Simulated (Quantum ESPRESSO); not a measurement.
# Structure of PrVO₄

PrVO₄ (space group I4₁/amd, No. 141), a = 7.455 Å and c = 6.496 Å. The picture shows the structure after relaxing cell and atoms with PBE in Quantum ESPRESSO.

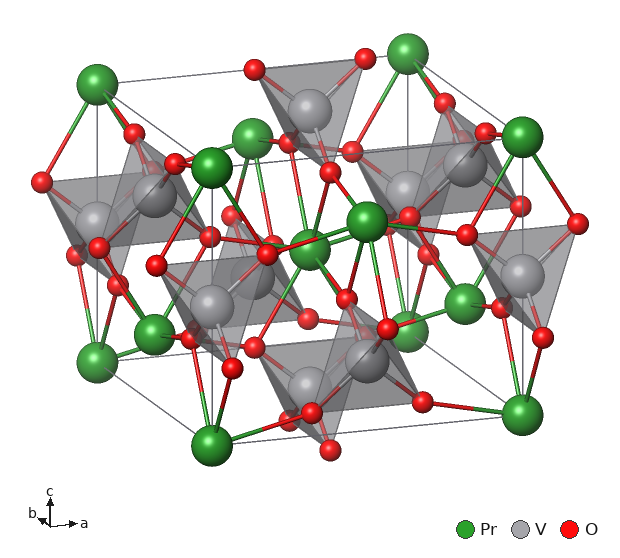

The V atoms sit inside the shaded polyhedra. Thin lines mark the conventional cell. Atoms beyond the cell are drawn where they complete the neighbours of those inside.

Each Pr has eight O neighbours, 2.46–2.53 Å away. Each V has four O neighbours, 1.72 Å away, at the corners of a distorted tetrahedron. No two VO₄ tetrahedra have an atom in common. Each O is bound to two Pr and one V. Taken together, the bonds run through the whole crystal in three dimensions.

With 4 formula units in a cell of 361.1 Å³ the density is 4.71 g/cm³.

Run time: 33 min on 4 MPI ranks of Arm Neoverse V2, shared host (Quantum ESPRESSO's pw.x, cell relaxation, PBE, spin-polarised, PrVO4, 12 atoms, k-mesh 4×4×4, cutoff 1224.5 eV).

[This study's Quantum ESPRESSO runs used version 7.5.]
